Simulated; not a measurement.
Single-point calculation of C33H18N2S6 (charge −1)

The run: single-point calculation of C33H18N2S6, charge −1, multiplicity 2. Method and program: UKS PBE0-D4/def2-SVP.

The geometry comes from this level: PBE-D4/def2-SVP.

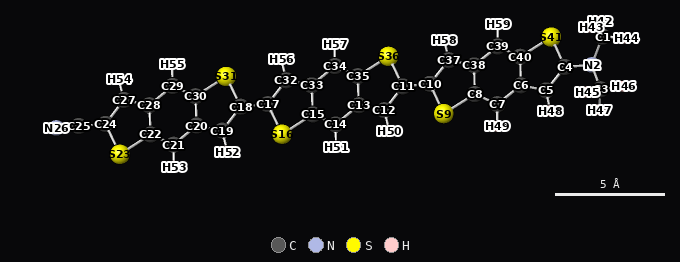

**Figure 1.** The structure as given in the input (ball-and-stick view, seen at a tilt; atoms are numbered from 1 in the order of the input).

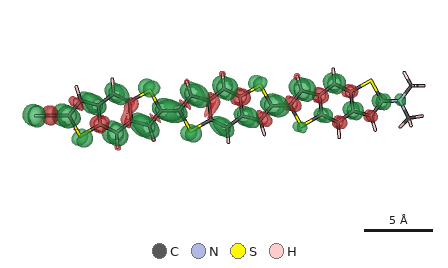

**Figure 2.** Isosurfaces of the spin density at +0.004 (green) and −0.004 e/Å³ (red), seen at a tilt. The unpaired spin (1 electron) lies mostly on C24 (about 0.1), in electrons by Hirshfeld's partition.

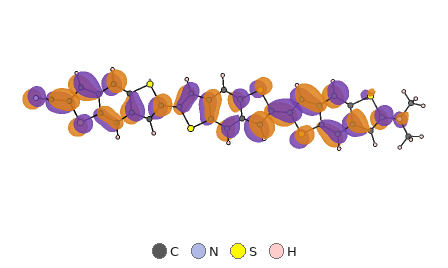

**Figure 3.** One frontier orbital at ±0.05 Å⁻³ᐟ² (orange and purple are the two phases), seen at a tilt. The LUMO (α), at 0.18 eV. It is spread over the whole molecule.

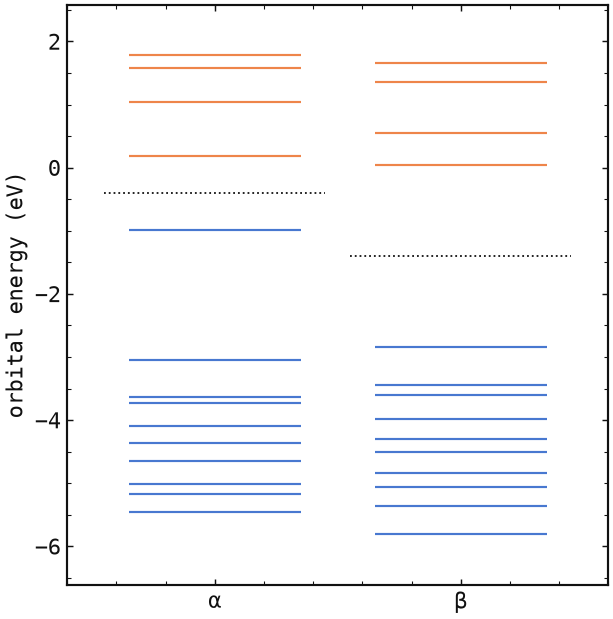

**Figure 4.** Orbital energies near the frontier for α and β spins; the dotted line parts filled from empty levels, and levels within 0.02 eV of each other stand side by side. α: highest filled −0.99 eV, lowest empty 0.18 eV, 1.17 eV apart; β: highest filled −2.84 eV, lowest empty 0.04 eV, 2.88 eV apart.

These pictures come from the run below.

### Input
```yaml
crystal:
  periodic: [false, false, false]
  atoms:
    - {symbol: C, position_ang: [-12.541993, 0.952705, 0.486928]}
    - {symbol: N, position_ang: [-11.712245, 0.022741, 1.226952]}
    - {symbol: C, position_ang: [-12.300793, -1.253531, 1.569927]}
    - {symbol: C, position_ang: [-10.340182, 0.039643, 1.026738]}
    - {symbol: C, position_ang: [-9.422860, -0.976900, 1.232448]}
    - {symbol: C, position_ang: [-8.062199, -0.575073, 0.997725]}
    - {symbol: C, position_ang: [-6.874769, -1.335485, 1.113971]}
    - {symbol: C, position_ang: [-5.657038, -0.724272, 0.810632]}
    - {symbol: S, position_ang: [-4.069293, -1.471499, 0.884471]}
    - {symbol: C, position_ang: [-3.273341, 0.025746, 0.351146]}
    - {symbol: C, position_ang: [-1.851873, 0.059333, 0.203139]}
    - {symbol: C, position_ang: [-0.914356, -0.944994, 0.450701]}
    - {symbol: C, position_ang: [0.432540, -0.566589, 0.195138]}
    - {symbol: C, position_ang: [1.624018, -1.328718, 0.339140]}
    - {symbol: C, position_ang: [2.839261, -0.730059, 0.022193]}
    - {symbol: S, position_ang: [4.428828, -1.475828, 0.123252]}
    - {symbol: C, position_ang: [5.226410, 0.004837, -0.454886]}
    - {symbol: C, position_ang: [6.641557, 0.038770, -0.604005]}
    - {symbol: C, position_ang: [7.586677, -0.961732, -0.345722]}
    - {symbol: C, position_ang: [8.929271, -0.583788, -0.611074]}
    - {symbol: C, position_ang: [10.122974, -1.341054, -0.463376]}
    - {symbol: C, position_ang: [11.337550, -0.741939, -0.795652]}
    - {symbol: S, position_ang: [12.926045, -1.487347, -0.693356]}
    - {symbol: C, position_ang: [13.708450, -0.008872, -1.292440]}
    - {symbol: C, position_ang: [15.105855, 0.041878, -1.451955]}
    - {symbol: N, position_ang: [16.279850, 0.078291, -1.583753]}
    - {symbol: C, position_ang: [12.771895, 0.995741, -1.552621]}
    - {symbol: C, position_ang: [11.430987, 0.612991, -1.282089]}
    - {symbol: C, position_ang: [10.235356, 1.372267, -1.428999]}
    - {symbol: C, position_ang: [9.025230, 0.774716, -1.097851]}
    - {symbol: S, position_ang: [7.434094, 1.515510, -1.200135]}
    - {symbol: C, position_ang: [4.285150, 1.010395, -0.704435]}
    - {symbol: C, position_ang: [2.940388, 0.632107, -0.447585]}
    - {symbol: C, position_ang: [1.749047, 1.394268, -0.589674]}
    - {symbol: C, position_ang: [0.533234, 0.794623, -0.271293]}
    - {symbol: S, position_ang: [-1.056349, 1.540887, -0.368900]}
    - {symbol: C, position_ang: [-4.208348, 1.036749, 0.133301]}
    - {symbol: C, position_ang: [-5.558950, 0.647592, 0.383492]}
    - {symbol: C, position_ang: [-6.748506, 1.409084, 0.269219]}
    - {symbol: C, position_ang: [-7.961716, 0.791875, 0.577222]}
    - {symbol: S, position_ang: [-9.554938, 1.542866, 0.497289]}
    - {symbol: H, position_ang: [-12.119632, 1.976797, 0.554754]}
    - {symbol: H, position_ang: [-12.642924, 0.697057, -0.598302]}
    - {symbol: H, position_ang: [-13.555428, 0.978928, 0.935158]}
    - {symbol: H, position_ang: [-12.244989, -2.002185, 0.739684]}
    - {symbol: H, position_ang: [-13.365618, -1.107201, 1.837420]}
    - {symbol: H, position_ang: [-11.781534, -1.687839, 2.448830]}
    - {symbol: H, position_ang: [-9.699935, -1.993645, 1.536857]}
    - {symbol: H, position_ang: [-6.919237, -2.386142, 1.437901]}
    - {symbol: H, position_ang: [-1.204443, -1.941185, 0.815110]}
    - {symbol: H, position_ang: [1.573794, -2.368650, 0.694765]}
    - {symbol: H, position_ang: [7.299269, -1.953399, 0.031659]}
    - {symbol: H, position_ang: [10.077126, -2.376327, -0.094745]}
    - {symbol: H, position_ang: [13.064273, 1.984555, -1.931022]}
    - {symbol: H, position_ang: [10.281313, 2.407647, -1.797901]}
    - {symbol: H, position_ang: [4.575697, 2.006359, -1.068279]}
    - {symbol: H, position_ang: [1.799244, 2.434528, -0.943965]}
    - {symbol: H, position_ang: [-3.917373, 2.043185, -0.198816]}
    - {symbol: H, position_ang: [-6.704490, 2.459540, -0.054320]}
basis:
  gaussian: {orbitals: def2-SVP, fitting: {mean_field: def2-universal-jkfit}, initial_orbitals: start.molden}
total_charge: -1
magnetization: {spin_polarized: true, initial_magnetization: 1}
hamiltonian: {xc: pbe0, dispersion: d4}
scf: {omitted_lower_state_checks: [starts]}
output: {orbitals: {seedname: orbitals}}
```

Run as:
```bash
dft run in.yaml --threads 2 --pin off --events-out ev --progress --plain --max-ram 22528MiB --backend cuda --devices 0, --max-vram 18GiB
```

### The program's output
```
Functional definition: PBE0
  name "PBE0"
  cite "Adamo & Barone, J. Chem. Phys. 110, 6158 (1999) doi:10.1063/1.478522"
  cite "Perdew, Burke & Ernzerhof, Phys. Rev. Lett. 77, 3865 (1996) doi:10.1103/PhysRevLett.77.3865"
  parent pbe
  parameter a = 0.25
  parameter kappa = 0.804
  parameter beta = 0.06672455060314922
  exchange = (1 - a)*pbe_x(kappa = kappa, mu = beta*pi^2/3) + a*exact_x
  correlation = pbe_c(beta = beta)
these checks for a lower state are left out or cut short: starts
3721 factors; integrals over basis functions are off by at most 2.4e-1 eV
mean field evaluation 1: about -102394.6760 eV, gradient 1.3e1 eV
mean field evaluation 2: about -102395.2560 eV, gradient 6.1e-1 eV
mean field evaluation 4: about -102395.2521 eV, gradient 4.5e-2 eV
mean field evaluation 8: about -102395.2522 eV, gradient 2.1e-5 eV
mean field -102395.25217917 eV, -3762.9561115896 hartree, gradient 2.1e-5 eV, S^2 0.773127; 0 other end points of the search recorded, 0 dependent functions left out
reference -102395.25225046 eV, -3762.9561142096 hartree; 164, 163 occupied and 524, 525 virtual orbitals, 3721 factors
Total energy: -102397.88361446 eV, -3763.0528150529 hartree
Checks for a lower state left out: starts
```

### Summary

- outcome: converged
- total energy: −102397.8836 eV
- mean-field energy: −102395.2523 eV
- dispersion energy: −2.6314 eV
- ⟨S²⟩: 0.773
- SCF solution under orbital rotations: stable
- HOMO (either spin): −0.99 eV
- LUMO (either spin): 0.04 eV
- hardware: 2 CPU threads and a GPU, shared host
- wall time: 16 s (CPU time 18 s)
- peak memory: 1.3 GiB

Hardware: one NVIDIA H100 GPU, with 2 threads of AMD EPYC 7R13. The machine and GPU were shared, and the program was a development build.
